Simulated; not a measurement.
# Rb₂O₂: infrared lines

Rb₂O₂ in the orthorhombic space group Immm, a = 4.062 Å, b = 5.811 Å and c = 6.832 Å. Zone-centre modes computed with LDA by linear response (a plane-wave cutoff of 420 eV and 8 × 8 × 8 k-points), at the computed lattice constants. Each line is drawn with a width of 8 cm⁻¹, chosen for the plot; the lines are those of transverse modes, and the longitudinal ones of polar modes lie higher.

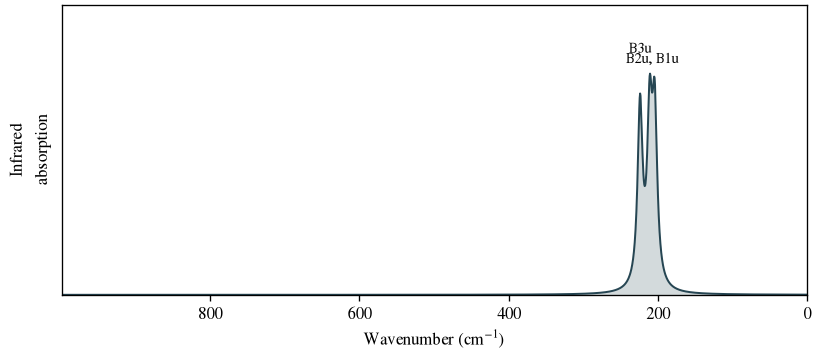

The primitive cell has four atoms, so there are 9 optical modes at the zone centre; they fall on nine frequencies. The strongest infrared line is the B3u one at 223.7 cm⁻¹.

The run (DFPT phonons, LDA, RbO, 4 atoms, k-mesh 8×8×8, cutoff 420 eV) took 4.2 min on 2 threads of Arm Neoverse V2, shared host.
